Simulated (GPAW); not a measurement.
Consider AgRhO2 (R-3m).

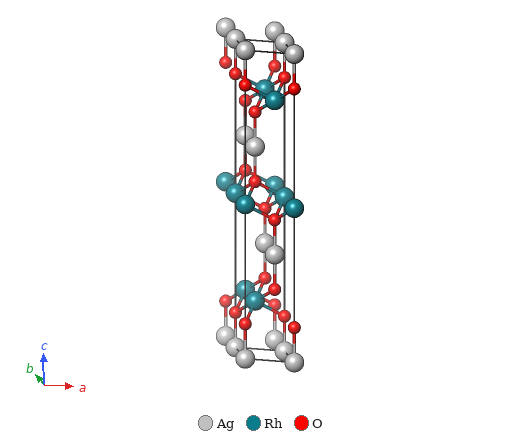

The structure (silver light grey, rhodium blue, oxygen red). 1×2×1 conventional cells are drawn. Some periodic images of atoms are drawn too.

```xyz
4
Lattice="1.5592 0.9002 6.3331 -1.5592 0.9002 6.3331 0.0000 -1.8004 6.3331" Properties=species:S:1:pos:R:3 pbc="T T T"
Ag    0.0000    0.0000    0.0000
Rh    0.0000    0.0000    9.4997
O     0.0000    0.0000    2.1474
O     0.0000    0.0000   16.8520
```

Absorber: atom 3, with 3 Rh at 2.07 Å and 1 Ag at 2.15 Å (distorted tetrahedral, site symmetry 3m). Method: GPAW, LDA, excited-electron core hole (neutral cell), 28-atom cell with 7.9 Å between holes, 3×3×3 k points, dipole transitions, Gaussian full width 0.9 eV up to 4 eV, rising linearly to 3.5 eV at 25 eV.

Question: Predict the near-edge structure at the O K edge.

Main maxima up to 24 eV above the zero (height): 1.0 eV (3.54), 9.8 eV (1.93) and 17.2 eV (0.74). A K edge sees empty p states; the first features are O p mixed into the empty d states of the Rh neighbours, and the broad ones above probably into the cations' higher empty bands. The total-energy difference is 534.52 eV. One term is added: -8.83 eV, since the hole is spin-paired here and a spin-polarised one costs that much less in the free atom (computed apart). The photon energy is then 525.69 eV. The functional leaves an error in such absolute values: in the free atom LDA prices this hole 4.1 eV below PBE (computed apart), and PBE is itself good to a few eV.

The O K spectrum (energy from the lowest empty level; intensity scaled to a mean of 1 over the first 20 eV; polarised curves are means over the symmetry-equivalent atoms):

```csv
E (eV),isotropic,ε ⊥ c,ε ∥ c
-2.0,0.00,0.00,0.00
-0.5,0.17,0.17,0.18
1.0,3.54,3.92,2.78
2.5,0.59,0.36,1.06
4.0,0.08,0.06,0.12
5.5,0.55,0.38,0.88
7.0,0.96,0.92,1.05
8.5,1.38,1.48,1.19
10.0,1.91,2.14,1.46
11.5,1.11,1.17,0.99
13.0,0.86,0.80,0.98
14.5,0.57,0.43,0.85
16.0,0.66,0.52,0.95
17.5,0.73,0.72,0.76
19.0,0.55,0.58,0.48
20.5,0.43,0.46,0.37
22.0,0.56,0.55,0.59
23.5,0.74,0.72,0.78
25.0,0.87,0.89,0.84
26.5,0.94,1.00,0.83
28.0,0.93,1.01,0.78
29.5,0.98,1.11,0.73
31.0,1.15,1.36,0.73
```

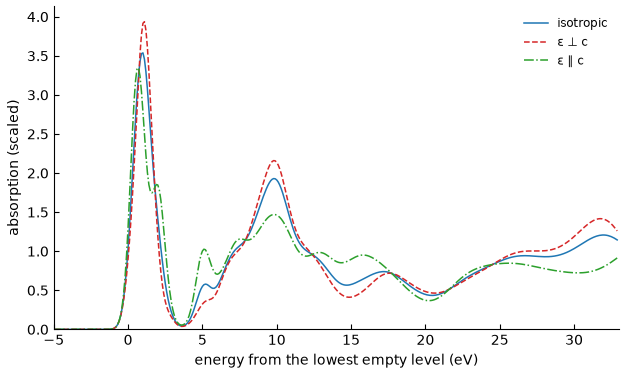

The O K edge.

The unit cell's mesh shows no gap over 0.35 eV. That is right for a metallic compound; for a small-gap or correlated insulator it would be the fault of the functional or of the assumed magnetic order, and the hole would be screened too well. The mesh is coarse (0.31 Å⁻¹ between points), so small maxima may be mesh ripples. The structure is a computed Materials Project entry and may be a hypothetical form.

What the underlying runs cost (GPAW, LDA, AgRhO2, cutoff 500 eV), all on 4 MPI ranks of Intel Xeon 6975P-C (Granite Rapids), shared host:

| run | atoms | k-mesh | spectrum's k-mesh | empty bands | core hole | wall time |
| --- | --- | --- | --- | --- | --- | --- |
| SCF | 4 | 9×9×9 | – | – | – | 68 s |
| core-level spectrum | 28 | 3×3×3 | 3×3×3 | 259 | XCH | 7.6 min |

[Banner, clock and machine lines of the logs are left out without a mark of their own.]

[Logs are printed without paths, hosts, clocks, repeated set-up lines and the standing remarks that a program may print on its own settings, such as how far it seeks lower states.]

[Hosts, paths, dates, database ids (printed as entryN), source tags and the programs' standing remarks are cut or masked in the printed files.]

[Lists of maxima count a maximum above −3 eV only where it reaches 4 % of the highest in the window and stands out from its surroundings by 2 % of it (1.5 % where it reaches 55 %); shoulders and weaker maxima are passed over, and of the rest the first, up to two pre-edge ones and the few strongest are named.]
